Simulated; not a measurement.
# LuBi (Fm-3m): coupling and resistivity by level of theory

How much do the functional and the lattice constant change phonon scattering in LuBi (Fm-3m)?

Calculated with an electronic-structure code; DFT PBEsol, scalar-relativistic, plane waves, PAW, in the first sound run; inputs show where later runs differ.

## Step 1: Starting point

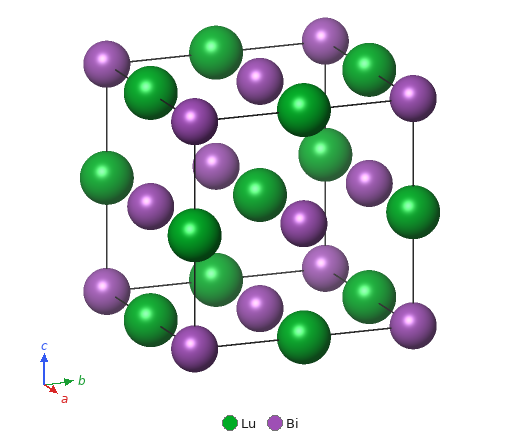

Start, viewed slightly off an axis; lutetium green, bismuth purple. This picture shows the conventional cell, with its axes. Some periodic images of atoms are drawn too.

## Step 2: Relaxation

Lattice constant and positions set the bands and the force constants, so the cell is relaxed first.

input.yaml

```yaml
crystal:
  lattice:
    - [0.0, 3.1019669897, 3.1019669897]
    - [3.1019669897, 0.0, 3.1019669897]
    - [3.1019669897, 3.1019669897, 0.0]
  atoms:
    - { symbol: Lu, position: [0.5, 0.5, 0.5] }
    - { symbol: Bi, position: [0.0, 0.0, 0.0] }
kpoints:
  mp_grid: { grid: [8, 8, 8] }
hamiltonian:
  xc: pbesol
scf:
  occupations: { method: gaussian, width: 0.1 }
output:
  forces: true
  stress: true
  eigenvalues: true
relax:
  adjacent_minimum: "off"
  f_tol: 0.005
  max_steps: 80
  cell: { stress_tol: 0.05 }
```

Run with:

```sh
> dft run input.yaml --threads 4 --pin off --max-ram 10240MiB --backend cpu --events-out ev --progress --plain --runs-dir out
```

Numbers of over 12 decimals in the logs are rounded to 6 here.

The log of the run:

```text
[the first part of the log is left out]
  E_xc         = -366.775040
  E_vxc        = -402.001862  (∫ρ·V_xc dr)
  E_paw        = -17765.507959  (= ΣΔE_a)
  E_vpaw       = 62.240259  (= ΣTr[D̂ρ^β])
  E_aug_tail   = -0.000426  (compensation charges beyond the density's cutoff)
  E_ewald      = -5533.215370
  E_core_change = 1.281920  (= ΣΔE_core)
  E_smearing   = -0.002831  (= −TS)
  E_closure    = -0.000000  (closes the sum)
  Σ components = -26854.999187   (vs F -26854.999187, Δ=0.00e0)
--- Forces (eV/Å), atoms counted from 1 ---
  atom   1  Lu     0.00000000    -0.00000000    -0.00000000
  atom   2  Bi    -0.00000000     0.00000000    -0.00000000
  max |Σ_I F_I| component: 6.53e-28 eV/Å
--- Stress (GPa, compression-positive) ---
       -0.004470      -0.000000      -0.000000
       -0.000000      -0.004470      -0.000000
       -0.000000      -0.000000      -0.004470
  P = ⅓ Tr σ = -0.0045 GPa (-0.045 kbar)
--- Band table (eV; the first three rows and the last of 29) ---
  k-point 0: bands = ["-43.6540", "-14.3190", "-14.3190", "-14.3190", "-9.0117", "-9.0117", "-8.9467", "-8.9467", "-8.9467", "1.3125", "7.5703", "7.5703", "7.5703", "7.5795", "7.6073", "7.6073", "7.6073", "14.0859", "14.0859", "14.0859", "14.2617", "14.2617", "14.2617", "15.1211"]
  k-point 1: bands = ["-43.6539", "-14.3279", "-14.3224", "-14.3224", "-9.0053", "-9.0053", "-8.9452", "-8.9445", "-8.9445", "1.4695", "7.5689", "7.5748", "7.5748", "7.5813", "7.6051", "7.6051", "7.6074", "12.1560", "13.0802", "13.0802", "14.5010", "14.5526", "14.5526", "16.2491"]
  k-point 2: bands = ["-43.6535", "-14.3493", "-14.3307", "-14.3307", "-8.9899", "-8.9899", "-8.9417", "-8.9392", "-8.9392", "1.8950", "7.5679", "7.5857", "7.5865", "7.5865", "7.6001", "7.6001", "7.6078", "10.1802", "12.0898", "12.0898", "14.6223", "15.0238", "15.0238", "17.9004"]
  k-point 28: bands = ["-43.6527", "-14.3520", "-14.3520", "-14.3518", "-9.0100", "-8.9771", "-8.9372", "-8.9372", "-8.9210", "2.6843", "7.5814", "7.5891", "7.5891", "7.5968", "7.5972", "7.5972", "7.6135", "10.2791", "10.2791", "10.3392", "15.4156", "15.4990", "15.4990", "16.7935"]
--- Relaxed structure (4 steps of the walk, 4 accepted, 1 SCFs on fresh bases) ---
  F+E_penalty+E_count = -26854.99918676 eV   max|allowed force component| = 3.466e-28 eV/Å   (the final SCF, on the basis selected at the relaxed cell)
  cell:  # Å, volume = 57.7113 Å³
    - [0, 3.067211, 3.067211]
    - [3.067211, 0, 3.067211]
    - [3.067211, 3.067211, 0]
  atoms:
    - { symbol: Lu, position: [0.500000, 0.500000, 0.500000] }
    - { symbol: Bi, position: [0, 0, 0] }
```

Wall time 3.4 s (4 threads of Arm Neoverse V2, shared host); peak memory 0.4 GiB.

Step by step:

```tsv
step	energy less that of the first step (eV)	largest force component (eV/Å)	pressure (GPa)	volume (Å³)
1	0.0000	0.0000	-1.93	59.70
2	-0.0075	0.0000	1.41	56.45
3	-0.0127	0.0000	-0.07	57.78
4	-0.0127	0.0000	0.00	57.71
5	-0.0123	0.0000	0.00	57.71
```

The log counts 1 steps on a newly chosen plane-wave basis, not all of them marked here; energy and pressure can jump at such steps.

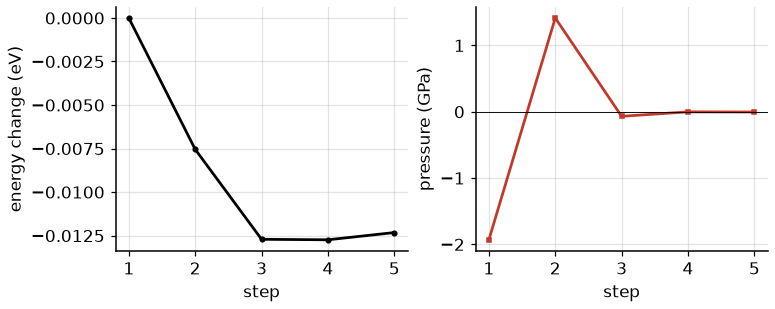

Energy and pressure along the relaxation.

```tsv
conventional cell, symmetrised	before	after	change
a (Å)	6.204	6.134	-1.1 %
b (Å)	6.204	6.134	-1.1 %
c (Å)	6.204	6.134	-1.1 %
volume (Å³/atom)	29.85	28.86	-3.3 %
```

Final coordinates:

```xyz
2
Lattice="0.0000 3.0672 3.0672 3.0672 0.0000 3.0672 3.0672 3.0672 0.0000" Properties=species:S:1:pos:R:3 pbc="T T T"
Lu    3.0672    3.0672    3.0672
Bi    0.0000    0.0000    0.0000
```

Numbers from this step:

- pressure: -0.004470 GPa
- volume per atom: 28.86 Å³
- metallic on mesh: yes
- gap on the k-mesh: 0 eV

The largest force is now zero by symmetry and the largest stress component 0.0045 GPa.

## Step 3: Tight relaxation (LDA, PAW)

The cell is relaxed at this level, with tight thresholds.

This step: DFT LDA, scalar-relativistic, plane waves, PAW.

input.yaml

```yaml
crystal:
  lattice:
    - [0.0, 3.0672109723, 3.0672109723]
    - [3.0672109723, 0.0, 3.0672109723]
    - [3.0672109723, 3.0672109723, 0.0]
  atoms:
    - { symbol: Lu, position: [0.5, 0.5, 0.5] }
    - { symbol: Bi, position: [0.0, 0.0, 0.0] }
kpoints:
  mp_grid: { grid: [8, 8, 8] }
hamiltonian:
  xc: lda
scf:
  occupations: { method: methfessel_paxton, width: 0.2 }
output:
  forces: true
  stress: true
  eigenvalues: true
relax:
  adjacent_minimum: "off"
  f_tol: 0.001
  max_steps: 60
  cell: { stress_tol: 0.01 }
```

The log of the run:

```text
[the first part of the log is left out]
  E_xc         = -367.685233
  E_vxc        = -403.806217  (∫ρ·V_xc dr)
  E_paw        = -17489.927319  (= ΣΔE_a)
  E_vpaw       = 55.606019  (= ΣTr[D̂ρ^β])
  E_aug_tail   = -0.000518  (compensation charges beyond the density's cutoff)
  E_ewald      = -5599.018389
  E_core_change = 2.313750  (= ΣΔE_core)
  E_smearing   = -0.003204  (= −TS)
  E_closure    = -0.000000  (closes the sum)
  Σ components = -26580.427755   (vs F -26580.427755, Δ=0.00e0)
[...]
--- Stress (GPa, compression-positive) ---
       -0.007422      -0.000000      -0.000000
       -0.000000      -0.007422       0.000000
       -0.000000      -0.000000      -0.007422
  P = ⅓ Tr σ = -0.0074 GPa (-0.074 kbar)
--- Band table (eV; the first three rows and the last of 29) ---
[...]
--- Relaxed structure (4 steps of the walk, 4 accepted, 1 SCFs on fresh bases) ---
[...]
cell:  # Å, volume = 55.7004 Å³
    - [0, 3.031163, 3.031163]
    - [3.031163, 0, 3.031163]
    - [3.031163, 3.031163, 0]
  atoms:
    - { symbol: Lu, position: [0.5, 0.5, 0.5] }
    - { symbol: Bi, position: [0, 0, 0] }
```

Wall time 3.4 s (4 threads); peak memory 0.38 GiB; 12 s of CPU time.

Step by step:

```tsv
step	energy less that of the first step (eV)	largest force component (eV/Å)	pressure (GPa)	volume (Å³)
1	0.0000	0.0000	-2.18	57.71
2	-0.0064	0.0000	1.87	54.22
3	-0.0145	0.0000	-0.10	55.78
4	-0.0145	0.0000	0.00	55.70
5	-0.0141	0.0000	-0.01	55.70
```

The log counts 1 steps on a newly chosen plane-wave basis, not all of them marked here; energy and pressure can jump at such steps.

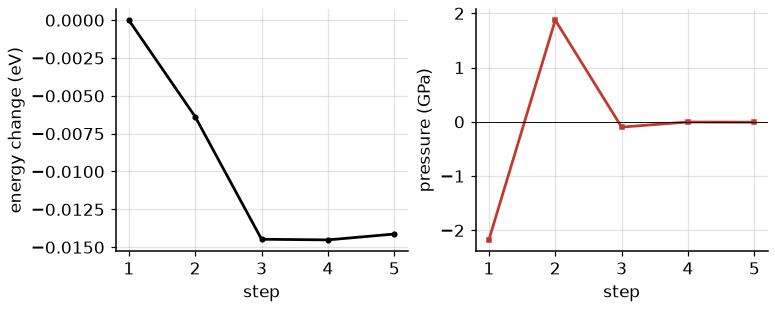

Energy and pressure along the relaxation.

```tsv
conventional cell, symmetrised	before	after	change
a (Å)	6.134	6.062	-1.2 %
b (Å)	6.134	6.062	-1.2 %
c (Å)	6.134	6.062	-1.2 %
volume (Å³/atom)	28.86	27.85	-3.5 %
```

The relaxed structure:

```xyz
2
Lattice="0.0000 3.0312 3.0312 3.0312 0.0000 3.0312 3.0312 3.0312 0.0000" Properties=species:S:1:pos:R:3 pbc="T T T"
Lu    3.0312    3.0312    3.0312
Bi    0.0000    0.0000    0.0000
```

Numbers from this step:

| Quantity | Value |
| --- | --- |
| pressure | -0.007422 GPa |
| volume per atom | 27.85 Å³ |

The largest force is now zero by symmetry and the largest stress component 0.0074 GPa, small enough for phonons.

(Part 1 of 5 ends here.)

[Logs are printed without paths, hosts, clocks, repeated set-up lines and the standing remarks that a program may print on its own settings, such as how far it seeks lower states.]

[Hosts, paths, dates, database ids (printed as entryN), source tags and the programs' standing remarks are cut or masked in the printed files.]
